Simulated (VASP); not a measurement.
# Electron bands of ZrC

ZrC (space group Fm3̄m, No. 225); a = 4.675 Å. The plot shows bands taken from a PBE calculation by VASP (10 × 10 × 10 k-points). Zero is the Fermi level.

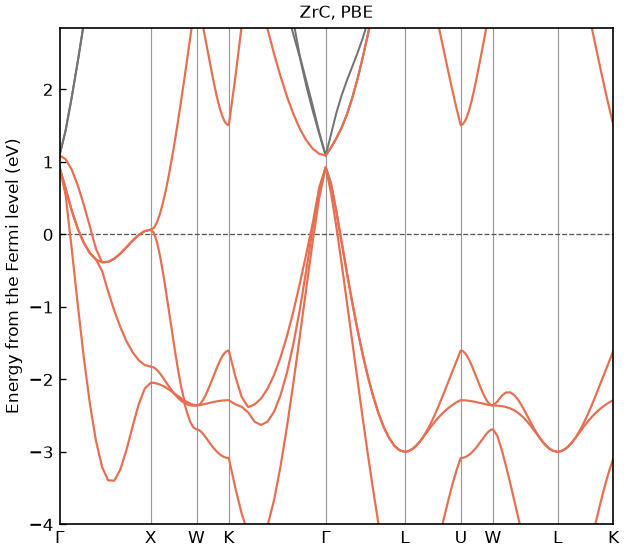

Four bands cross the Fermi level on these lines, so there is no gap. The lowest of them runs from −5.37 eV at L to 0.93 eV at Γ. Another, higher up, runs from −3.00 eV at L to 0.93 eV at Γ.

Run time: 33 s on 1 MPI rank of Intel Xeon 6975P-C (Granite Rapids), shared host (VASP, SCF and bands, PBE+D3(BJ), ZrC, 2 atoms, k-mesh 10×10×10, cutoff 520 eV).
